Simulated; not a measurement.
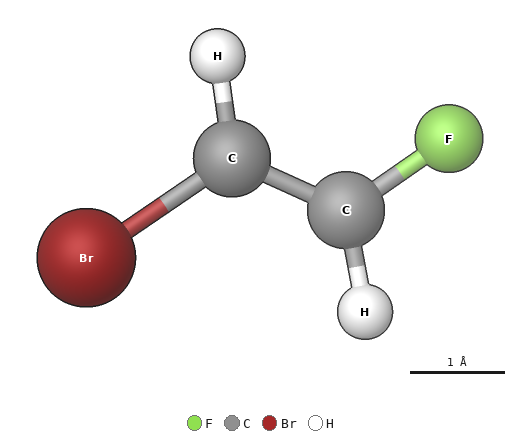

*The starting structure (ball-and-stick view, seen on its broad side).*

Bond lengths as drawn: Br–C 1.88 Å, C–C 1.34 Å, C–F 1.34 Å and C–H 1.10 Å.

**Run report: C2H2BrF, geometry relaxation**

- system: C2H2BrF, SMILES FC=CBr
- method: RKS PBE0-D4/def2-TZVP

The geometry: PBE-D4/def2-SVP start. Figures and captions count atoms from 1; the log counts them from 0 in places.

Input
```yaml
crystal:
  periodic: [false, false, false]
  atoms:
    - {symbol: F, position_ang: [-0.319188, 1.817835, 0.111514]}
    - {symbol: C, position_ang: [0.066849, 0.618523, -0.345697]}
    - {symbol: C, position_ang: [-0.101563, -0.492143, 0.389357]}
    - {symbol: Br, position_ang: [0.435845, -2.184233, -0.239814]}
    - {symbol: H, position_ang: [0.518464, 0.650270, -1.350888]}
    - {symbol: H, position_ang: [-0.558205, -0.474152, 1.389329]}
basis:
  gaussian: {orbitals: def2-TZVP}
hamiltonian: {xc: pbe0, dispersion: d4}
relax: {f_tol: 0.005, max_steps: 150}
```

Hardware: 2 threads of Arm Neoverse V1, 23 GiB of memory available, shared host.

Launch command:
```bash
dft run in.yaml --threads 2 --pin off --events-out ev --progress --plain --max-ram 4352MiB
```

What the program printed
```
Functional definition: PBE0
  name "PBE0"
  cite "Adamo & Barone, J. Chem. Phys. 110, 6158 (1999) doi:10.1063/1.478522"
  cite "Perdew, Burke & Ernzerhof, Phys. Rev. Lett. 77, 3865 (1996) doi:10.1103/PhysRevLett.77.3865"
  parent pbe
  parameter a = 0.25
  parameter kappa = 0.804
  parameter beta = 0.06672455060314922
  exchange = (1 - a)*pbe_x(kappa = kappa, mu = beta*pi^2/3) + a*exact_x
  correlation = pbe_c(beta = beta)
1017 factors; their error is unknown
mean field evaluation 1: about -74853.5561 eV, gradient 4.0e1 eV
mean field evaluation 2: about -74851.5251 eV, gradient 4.7e1 eV
mean field evaluation 4: about -74857.0021 eV, gradient 3.7e0 eV
mean field evaluation 8: about -74857.0352 eV, gradient 5.2e-2 eV
mean field evaluation 16: about -74857.4792 eV, gradient 1.6e-4 eV
mean field -74857.47917250 eV, -2750.9616193677 hartree, gradient 2.2e-5 eV, S^2 0.000000; 0 other end points of the search recorded, 0 dependent functions left out
the calculation of the forces begins
reference -74857.47919528 eV, -2750.9616202049 hartree; 29, 29 occupied and 124, 124 virtual orbitals, 1017 factors
relax step   1: F+E_penalty+E_count = -74857.56756302 eV  Δ(F+E_penalty+E_count) = +0.000e0 eV  max|allowed force component| = 9.505e-1 eV/Å  Δτ_max = 0.0000 Å  (28 SCF iters, accepted)
these checks for a lower state are left out or cut short: starts, cluster_reference, orbital_swaps, neighbouring_geometries, increment
1017 factors; their error is unknown
mean field -74857.51148066 eV, -2750.9628066705 hartree, gradient 1.0e-5 eV, S^2 0.000000; 0 other end points of the search recorded, 0 dependent functions left out
the calculation of the forces begins
reference -74857.51150330 eV, -2750.9628075027 hartree; 29, 29 occupied and 124, 124 virtual orbitals, 1017 factors
relax step   2: F+E_penalty+E_count = -74857.60033524 eV  Δ(F+E_penalty+E_count) = -3.277e-2 eV  max|allowed force component| = 2.223e-1 eV/Å  Δτ_max = 0.0219 Å  (33 SCF iters, accepted)
these checks for a lower state are left out or cut short: starts, cluster_reference, orbital_swaps, neighbouring_geometries, increment
1017 factors; their error is unknown
mean field evaluation 32: about -74857.5132 eV, gradient 9.5e-6 eV
mean field -74857.51320218 eV, -2750.9628699353 hartree, gradient 9.5e-6 eV, S^2 0.000000; 0 other end points of the search recorded, 0 dependent functions left out
the calculation of the forces begins
reference -74857.51322480 eV, -2750.9628707665 hartree; 29, 29 occupied and 124, 124 virtual orbitals, 1017 factors
relax step   3: F+E_penalty+E_count = -74857.60214854 eV  Δ(F+E_penalty+E_count) = -1.813e-3 eV  max|allowed force component| = 1.579e-2 eV/Å  Δτ_max = 0.0062 Å  (34 SCF iters, accepted)
these checks for a lower state are left out or cut short: starts, cluster_reference, orbital_swaps, neighbouring_geometries, increment
1017 factors; their error is unknown
mean field -74857.51323386 eV, -2750.9628710993 hartree, gradient 9.5e-6 eV, S^2 0.000000; 0 other end points of the search recorded, 0 dependent functions left out
the calculation of the forces begins
reference -74857.51325648 eV, -2750.9628719307 hartree; 29, 29 occupied and 124, 124 virtual orbitals, 1017 factors
relax step   4: F+E_penalty+E_count = -74857.60217138 eV  Δ(F+E_penalty+E_count) = -2.283e-5 eV  max|allowed force component| = 1.451e-2 eV/Å  Δτ_max = 0.0013 Å  (34 SCF iters, accepted)
these checks for a lower state are left out or cut short: starts, cluster_reference, orbital_swaps, neighbouring_geometries, increment
1017 factors; their error is unknown
mean field -74857.51324193 eV, -2750.9628713959 hartree, gradient 9.5e-6 eV, S^2 0.000000; 0 other end points of the search recorded, 0 dependent functions left out
the calculation of the forces begins
reference -74857.51326455 eV, -2750.9628722273 hartree; 29, 29 occupied and 124, 124 virtual orbitals, 1017 factors
relax step   5: F+E_penalty+E_count = -74857.60217368 eV  Δ(F+E_penalty+E_count) = -2.308e-6 eV  max|allowed force component| = 1.514e-2 eV/Å  Δτ_max = 0.0018 Å  (34 SCF iters, accepted)
these checks for a lower state are left out or cut short: starts, cluster_reference, orbital_swaps, neighbouring_geometries, increment
1017 factors; their error is unknown
mean field -74857.51325022 eV, -2750.9628717006 hartree, gradient 9.5e-6 eV, S^2 0.000000; 0 other end points of the search recorded, 0 dependent functions left out
the calculation of the forces begins
reference -74857.51327284 eV, -2750.9628725321 hartree; 29, 29 occupied and 124, 124 virtual orbitals, 1017 factors
relax step   6: F+E_penalty+E_count = -74857.60218030 eV  Δ(F+E_penalty+E_count) = -6.618e-6 eV  max|allowed force component| = 8.772e-4 eV/Å  Δτ_max = 0.0004 Å  (34 SCF iters, accepted)
1017 factors; their error is unknown
mean field evaluation 64: about -74857.0395 eV, gradient 3.7e0 eV
```

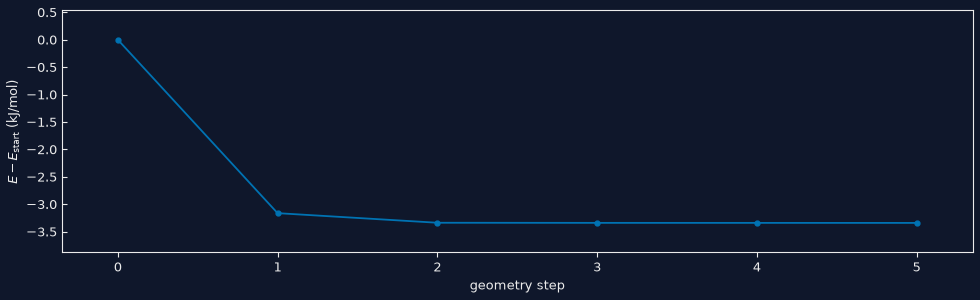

*Progress of the relaxation, step by step (the first geometry is step 0 here and step 1 in the log).*

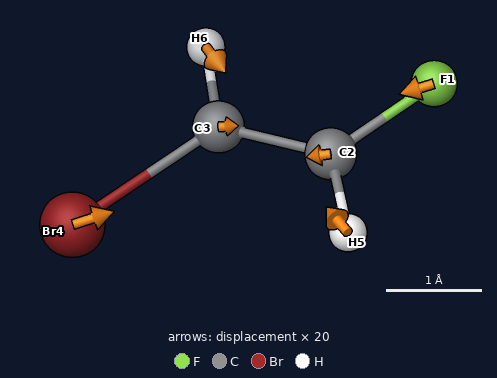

*The starting structure with the displacements as orange arrows, magnified 20 times (ball-and-stick view, seen at a tilt). The two geometries are laid on each other by the best rigid fit.*

Over 5 geometry steps the energy falls by 3.34 kJ/mol. Largest force component: 0.95 eV/Å at the start, 0.00088 eV/Å at the end. The largest moves after the best rigid fit, 0.024 Å, are those of Br4 and H5. Largest moves by element: Br 0.024 Å, H 0.023 Å, F 0.020 Å, C 0.014 Å. Distances before and after: C2–C3 1.342 → 1.319 Å, C2–H5 1.102 → 1.083 Å, C3–Br4 1.884 → 1.870 Å, F1–C2 1.340 → 1.333 Å. (Atoms are counted from 1 in the order of the input.)

```
mean field -74857.51325022 eV, -2750.9628717006 hartree, gradient 9.5e-6 eV, S^2 0.000000; 1 other end points of the search recorded, 0 dependent functions left out
the calculation of the forces begins
reference -74857.51327284 eV, -2750.9628725321 hartree; 29, 29 occupied and 124, 124 virtual orbitals, 1017 factors
Total energy: -74857.60220293 eV, -2750.9661406524 hartree
Atom 0 at    -0.316264     1.798056     0.111506 Å, force    -0.000010     0.000866    -0.000105 eV/Å
Atom 1 at     0.067703     0.604913    -0.343120 Å, force     0.000013    -0.000477     0.000221 eV/Å
Atom 2 at    -0.101783    -0.481131     0.386230 Å, force    -0.000082    -0.000877     0.000443 eV/Å
Atom 3 at     0.432167    -2.160689    -0.239471 Å, force    -0.000187     0.000845     0.000270 eV/Å
Atom 4 at     0.510733     0.641034    -1.330782 Å, force     0.000078     0.000048    -0.000391 eV/Å
Atom 5 at    -0.550354    -0.466082     1.369438 Å, force     0.000189    -0.000404    -0.000439 eV/Å
Dipole moment:     0.013205     0.011584    -0.032859 e Å
```

Trajectory as extended XYZ (Å, eV, eV/Å), 6 frames, from step=1 to step=6
```
6
Properties=species:S:1:pos:R:3:forces:R:3 step=1 energy=-74857.56756
F    -0.3192    1.8178    0.1115    0.1128  -0.4249  -0.1092
C     0.0668    0.6185   -0.3457    0.0502  -0.8605   0.1717
C    -0.1016   -0.4921    0.3894   -0.0596   0.9505  -0.1804
Br    0.4358   -2.1842   -0.2398   -0.0938   0.3525   0.0910
H     0.5185    0.6503   -1.3509   -0.2762   0.0178   0.6025
H    -0.5582   -0.4742    1.3893    0.2666  -0.0354  -0.5757
6
Properties=species:S:1:pos:R:3:forces:R:3 step=2 energy=-74857.60033
F    -0.3169    1.8025    0.1115    0.0305  -0.0991  -0.0346
C     0.0671    0.6075   -0.3427    0.0251  -0.1838   0.0046
C    -0.1021   -0.4834    0.3877   -0.0311   0.2223  -0.0042
Br    0.4342   -2.1627   -0.2432   -0.0215   0.0589   0.0281
H     0.5129    0.6384   -1.3348   -0.0764   0.0260   0.1599
H    -0.5530   -0.4662    1.3752    0.0735  -0.0244  -0.1539
6
Properties=species:S:1:pos:R:3:forces:R:3 step=3 energy=-74857.60215
F    -0.3162    1.7985    0.1112    0.0001   0.0022  -0.0012
C     0.0674    0.6052   -0.3425    0.0050  -0.0158  -0.0052
C    -0.1019   -0.4811    0.3865   -0.0039   0.0131   0.0041
Br    0.4327   -2.1593   -0.2410    0.0003  -0.0074   0.0018
H     0.5107    0.6384   -1.3300    0.0002   0.0151  -0.0056
H    -0.5505   -0.4657    1.3696   -0.0017  -0.0073   0.0060
6
Properties=species:S:1:pos:R:3:forces:R:3 step=4 energy=-74857.60217
F    -0.3162    1.7984    0.1112   -0.0010   0.0042   0.0013
C     0.0675    0.6052   -0.3427    0.0037  -0.0145  -0.0054
C    -0.1019   -0.4811    0.3864   -0.0027   0.0082   0.0037
Br    0.4324   -2.1599   -0.2402    0.0004  -0.0034   0.0002
H     0.5107    0.6397   -1.3304   -0.0002   0.0080  -0.0014
H    -0.5504   -0.4662    1.3695   -0.0003  -0.0025   0.0015
6
Properties=species:S:1:pos:R:3:forces:R:3 step=5 energy=-74857.60217
F    -0.3163    1.7980    0.1119    0.0035  -0.0119  -0.0068
C     0.0676    0.6046   -0.3434   -0.0024   0.0151   0.0096
C    -0.1017   -0.4813    0.3863    0.0018   0.0042  -0.0110
Br    0.4321   -2.1607   -0.2393    0.0008  -0.0040  -0.0001
H     0.5108    0.6413   -1.3310   -0.0015  -0.0020   0.0012
H    -0.5504   -0.4658    1.3692   -0.0022  -0.0014   0.0071
6
Properties=species:S:1:pos:R:3:forces:R:3 step=6 energy=-74857.60218
F    -0.3163    1.7981    0.1115    0.0000   0.0009  -0.0001
C     0.0677    0.6049   -0.3431    0.0000  -0.0005   0.0002
C    -0.1018   -0.4811    0.3862   -0.0001  -0.0009   0.0004
Br    0.4322   -2.1607   -0.2395   -0.0002   0.0008   0.0003
H     0.5107    0.6410   -1.3308    0.0001   0.0000  -0.0004
H    -0.5504   -0.4661    1.3694    0.0002  -0.0004  -0.0004
```

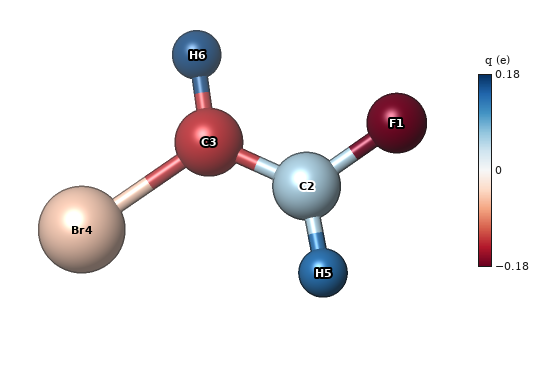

*Mulliken charges, as the colour of each atom (ball-and-stick view, seen on its broad side; atoms are numbered from 1 in the order of the input).*

By element: F −0.17, C −0.13 to +0.06, Br −0.05 and H +0.13 to +0.16 e.

Key numbers

| quantity | value |
| --- | --- |
| outcome | converged |
| total energy | −74857.6022 eV |
| mean-field energy | −74857.5133 eV |
| dispersion energy | −0.0889 eV |
| SCF solution under orbital rotations | stable |
| largest force (length of the vector) at the end | 0.001 eV/Å |
| dipole moment | 0.18 D |
| wall time | 26 s (CPU time 49 s) |
| peak memory | 0.33 GiB |
